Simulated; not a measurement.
# SrO: vibrational heat capacity

SrO in the cubic space group Fm3̄m, with a = 5.065 Å. The phonons behind the curve were computed with LDA by finite displacements in a 4 × 4 × 4 supercell (a plane-wave cutoff of 420 eV and 8 × 8 × 8 k-points for the unit cell), at the computed lattice constants.

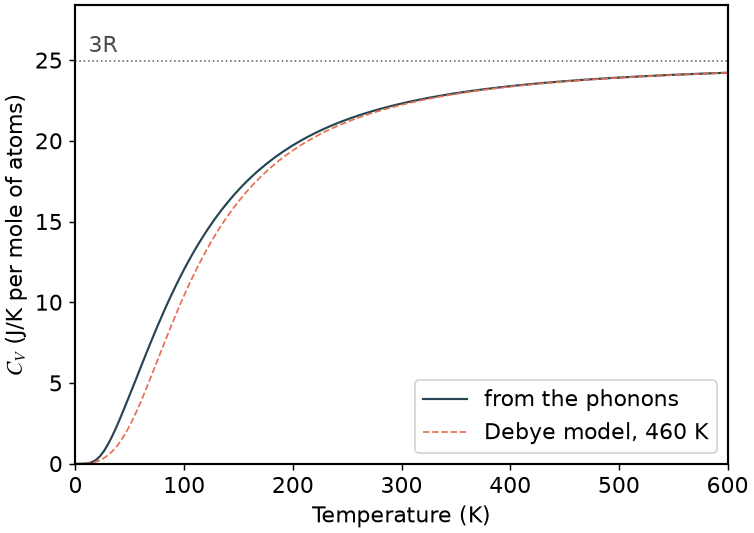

At 300 K the heat capacity is 22.3 J/K per mole of atoms, 89 % of the classical 3R = 24.9. Half of 3R is reached at 103 K and 90 % at 308 K. The highest phonon frequency is 473 cm⁻¹, which corresponds to 680 K: far below that temperature the stiffest modes are hardly excited. The dashed line is a Debye model with 460 K, taken from the second moment of the spectrum. It departs most near 68 K, where it is 2.2 J/K lower than the sum over the computed modes. All of this is harmonic, at constant volume.

Cost of the run (finite-displacement phonons and thermal conductivity, LDA, SrO, 2 atoms in the unit cell, k-mesh 8×8×8, cutoff 420 eV, supercell 4×4×4, third-order supercell 4×4×4, dense mesh 21×21×21): 2.9 min of wall time on 1 × NVIDIA GB200 (shared by up to 2 runs) with 18 threads of Arm Neoverse V2, shared host.
